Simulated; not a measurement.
**Single-point calculation of Rb$_{3}$Sb**

- system: Rb$_{3}$Sb (4 atoms in the cell)
- method: DFT PBEsol, scalar-relativistic, plane waves, PAW, no spin polarisation

The structure derives from a Materials Project entry.

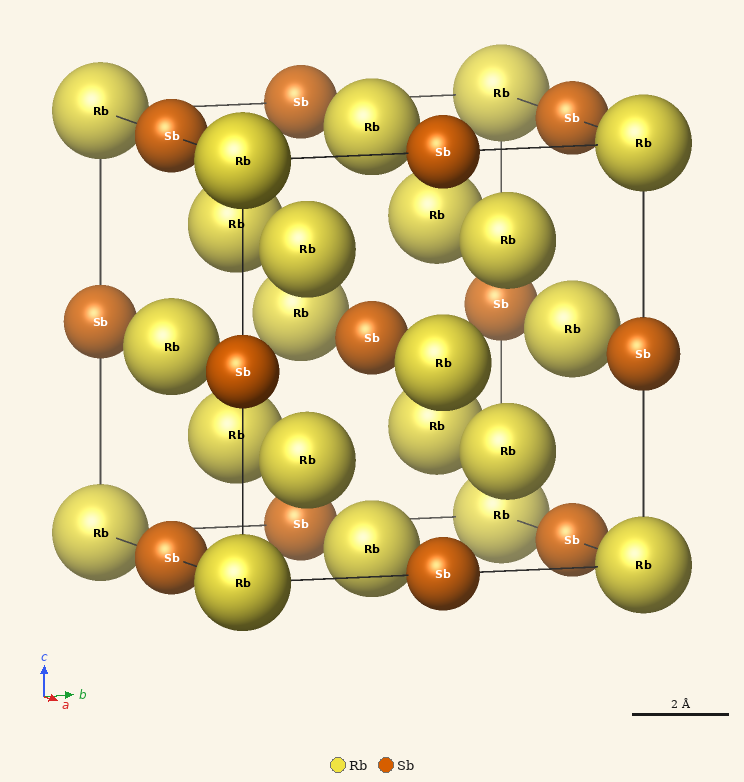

**Figure 1.** The structure as given in the input (spheres-only view of the cell 4 times as large as that of the calculation, set on its symmetry axes, seen slightly off an axis).

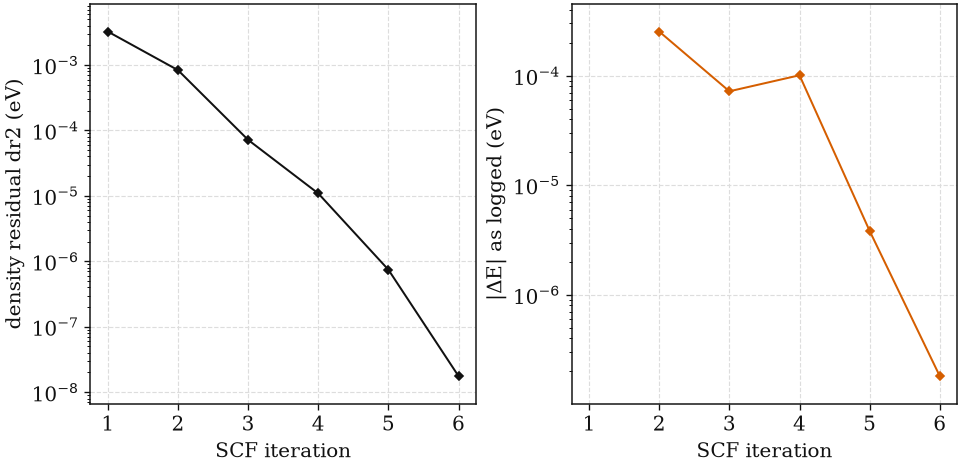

**Figure 2.** Convergence of the self-consistent field: density residual dr2 and size of the energy change against the SCF iteration. The residual falls at every step.

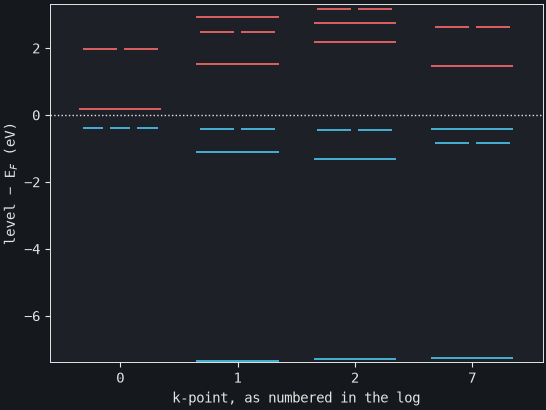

**Figure 3.** Kohn–Sham levels near the Fermi level (dotted) at the few k-points that the log prints; levels within 0.02 eV of each other stand side by side. Among these points the highest filled and lowest empty levels are 0.59 eV apart; the gap on the full mesh, 0.43 eV, has an edge at a point that isn't printed.

The input and output of the run follow.

The input:
```yaml
crystal:
  lattice:
    - [0.0, 4.4315862901, 4.4315862901]
    - [4.4315862901, 0.0, 4.4315862901]
    - [4.4315862901, 4.4315862901, 0.0]
  atoms:
    - { symbol: Rb, position: [0.0, 0.0, 0.0] }
    - { symbol: Rb, position: [0.75, 0.75, 0.75] }
    - { symbol: Rb, position: [0.25, 0.25, 0.25] }
    - { symbol: Sb, position: [0.5, 0.5, 0.5] }
basis:
  ecutwfc: 520.0
kpoints:
  mp_grid: { grid: [4, 4, 4] }
hamiltonian:
  xc: pbesol
scf:
  occupations: { method: gaussian, width: 0.1 }
output:
  forces: true
  stress: true
  eigenvalues: true
```

Launch command:
```bash
dft run input.yaml --threads 1 --pin off --max-ram 2048MiB --backend cpu --events-out ev --progress --plain --runs-dir out
```

The program's output:
```
Engine: dft, x86_64-unknown-linux-gnu
Pseudopotentials: kind: paw
Pseudopotential: Rb, paw, valence charge 9, recommended cutoff 420 eV (normal), Rb.paw
Pseudopotential: Sb, paw, valence charge 15, recommended cutoff 420 eV (normal), Sb.paw
Functional definition: PBEsol
  exchange = pbesol_x
  correlation = pbesol_c
Crystal: 4 atoms, lattice volume = 174.063 Å³
Basis set: ecut = 520 eV, 4645 PW (Γ), exchange–correlation on 96×96×96 points (8 copies of the dense FFT grid, shifted against one another)
Bands: 26, of which v1, the nominal top of the filled ones, is band 21 counted from 1 (20 counted from 0)
Symmetry: 48 space group operations
Space group: Fm-3m (ITA 225), of the structure as read, at distance tolerance 5.6e-5 Å
k-points: 8 of 64
Non-local potential: Rb, projectors of the file, l = 0: 3, l = 1: 2, l = 2: 2
Non-local potential: Sb, projectors of the file, l = 0: 2, l = 1: 2, l = 2: 2, l = 3: 2
PAW form: soft (Blöchl's): semilocal exchange-correlation on the pseudo side does not see the compensation charge
PAW frozen core: Rb, regenerated for the run's functional, and the local potential with it (the file was generated under x = pbe(κ = 0.804, μ = 0.2195149727645171), c = pbe(β = 0.06672455060314922))
PAW frozen core: Sb, regenerated for the run's functional, and the local potential with it (the file was generated under x = pbe(κ = 0.804, μ = 0.2195149727645171), c = pbe(β = 0.06672455060314922))
PAW one-centre angular grid: Rb, 110 points (default); XC on 64 Gauss nodes
PAW one-centre angular grid: Sb, 590 points (default); XC on 64 Gauss nodes
Initial density: superposition of atomic densities (neutral atoms: chi_scale 0, normalization atom), corrected by the library's trained network
Initial wavefunctions: pseudopotential atomic-orbital guess
Functional: x = pbesol(κ = 0.804, μ = 0.12345679012345678), c = pbesol(β = 0.046)
SCF iter   1: F=—  HF=-16060.431969 eV  |F-HF|=—  |Δ(HF+E_count)|=         —  Δρ=1.56e-3  dr2=3.24e-3  ethr=1.77e-3  ⟨swp⟩=7.6  Hψ=1014  notcnv=0
preconditioner: auto → Resta (q_TF=auto, 2.153 Å⁻¹)  ε∞=2.5  [insulator: Δε(μ)=0.408 eV  Ē_g=11.801 eV  σ=0.100 eV  W_gap=0.99  n_scr=26 (ndim 8)  ℏωp=14.4 eV  f_vac=0.000  D(μ)=0.01/eV (n_scr^D=0)  ε∞_Penn≈2.5]
SCF iter   2: F=—  HF=-16060.431716 eV  |F-HF|=—  |Δ(HF+E_count)|=   2.53e-4  Δρ=7.72e-4  dr2=8.34e-4  ethr=7.73e-6  ⟨swp⟩=3.2  Hψ=540  notcnv=0
SCF iter   3: F=—  HF=-16060.431789 eV  |F-HF|=—  |Δ(HF+E_count)|=   7.21e-5  Δρ=1.94e-4  dr2=7.17e-5  ethr=1.98e-6  ⟨swp⟩=2.0  Hψ=345  notcnv=0
SCF iter   4: F=—  HF=-16060.431687 eV  |F-HF|=—  |Δ(HF+E_count)|=   1.01e-4  Δρ=7.73e-5  dr2=1.09e-5  ethr=1.71e-7  ⟨swp⟩=2.0  Hψ=345  notcnv=0
SCF iter   5: F=—  HF=-16060.431691 eV  |F-HF|=—  |Δ(HF+E_count)|=   3.83e-6  Δρ=2.20e-5  dr2=7.44e-7  ethr=2.59e-8  ⟨swp⟩=2.0  Hψ=226  notcnv=0
SCF iter   6: F=-16060.431691 eV  HF=-16060.431691 eV  |F-HF|=8.17e-10  |Δ(HF+E_count)|=   1.81e-7  Δρ=2.79e-6  dr2=1.76e-8  ethr=2.38e-10  ⟨swp⟩=10.5  Hψ=1277  notcnv=0
SCF 1 converged in 6 iterations: F = -16060.431691 eV  dr2 = 1.76e-8
  greatest PAW one-centre occupation: 0.996 electrons in one spin orbital (limit 2), on the Sb atom at site 3 (counted from 0), in its partial waves of l = 2
SCF converged after 6 iterations
Free energy (F): -16060.431691 eV
Harris-Foulkes:  -16060.431691 eV  (|F-HF|=8.17e-10)
Internal energy: -16060.431646 eV  (E = F + TS)
E sigma→0 (E₀):  -16060.431669 eV
Entropy (-TS):   -0.000046 eV (-0.011 meV/atom)
Fermi energy:    5.173300 eV
--- Per-component energies (eV) ---
  E_band       = -457.898821
  E_kinetic    = 784.531367
  E_local      = -3610.526889  (includes V_loc(G=0)·N_el)
  E_nonlocal   = 889.132424
  E_hartree    = 1296.990421
  E_xc         = -524.500523
  E_vxc        = -504.563515  (∫ρ·V_xc dr)
  E_paw        = -12208.474150  (= ΣΔE_a)
  E_vpaw       = -610.458293  (= ΣTr[D̂ρ^β])
  E_aug_tail   = -0.000002  (compensation charges beyond the density's cutoff)
  E_ewald      = -2688.287163
  E_core_change = 0.702869  (= ΣΔE_core)
  E_smearing   = -0.000046  (= −TS)
  E_closure    = 0.000000  (closes the sum)
  Σ components = -16060.431691   (vs F -16060.431691, Δ=0.00e0)
--- Forces (eV/Å), atoms counted from 1 ---
  atom   1  Rb    -0.00000000     0.00000000     0.00000000
  atom   2  Rb    -0.00000000     0.00000000    -0.00000000
  atom   3  Rb    -0.00000000     0.00000000    -0.00000000
  atom   4  Sb     0.00000000    -0.00000000     0.00000000
  max |Σ_I F_I| component: 1.02e-16 eV/Å
--- Stress (GPa, compression-positive) ---
       -0.467389       0.000000       0.000000
        0.000000      -0.467389      -0.000000
       -0.000000       0.000000      -0.467389
  P = ⅓ Tr σ = -0.4674 GPa (-4.674 kbar)
--- Band table (eV; the first three rows and the last of 8) ---
  k-point 0: bands = ["-23.4232", "-22.4504", "-22.4295", "-21.9618", "-21.9618", "-21.9618", "-21.9580", "-21.9580", "-7.5686", "-7.5686", "-7.5686", "-6.6698", "-6.6698", "-6.6698", "-6.4803", "-6.4803", "-6.4803", "-2.2859", "4.7813", "4.7813", "4.7813", "5.3668", "7.1552", "7.1552", "8.5387", "8.5387"]
  k-point 1: bands = ["-23.4219", "-22.4483", "-22.4334", "-21.9618", "-21.9618", "-21.9614", "-21.9580", "-21.9580", "-7.5806", "-7.5806", "-7.5774", "-6.6408", "-6.6408", "-6.6196", "-6.5479", "-6.4981", "-6.4981", "-2.1920", "4.0705", "4.7411", "4.7411", "6.6974", "7.6389", "7.6389", "8.0958", "8.5405"]
  k-point 2: bands = ["-23.4206", "-22.4427", "-22.4408", "-21.9618", "-21.9618", "-21.9610", "-21.9580", "-21.9580", "-7.5920", "-7.5920", "-7.5842", "-6.6073", "-6.6033", "-6.6033", "-6.5762", "-6.5247", "-6.5247", "-2.1067", "3.8477", "4.7172", "4.7172", "7.3513", "7.9351", "8.3281", "8.3281", "8.5414"]
  k-point 7: bands = ["-23.4197", "-22.4423", "-22.4423", "-21.9617", "-21.9612", "-21.9612", "-21.9580", "-21.9580", "-7.6305", "-7.5810", "-7.5810", "-6.7128", "-6.6257", "-6.5484", "-6.5484", "-6.4933", "-6.4911", "-2.0792", "4.3406", "4.3406", "4.7545", "6.6374", "7.7923", "7.7923", "8.6725", "9.0980"]
```

Results in brief:

```tsv
quantity	value
outcome	converged
space group (tolerance 0.01 Å)	Fm-3m (225)
electrons treated	42
free energy	−16060.4317 eV
Fermi energy	5.173 eV
gap on the k-point mesh	0.43 eV
pressure	−0.47 GPa
largest force (length of the vector)	under 0.001 eV/Å
hardware	1 thread of Intel Xeon (Granite Rapids), 12 GiB of memory available, shared host
wall time	3.9 s
peak memory	0.49 GiB
```
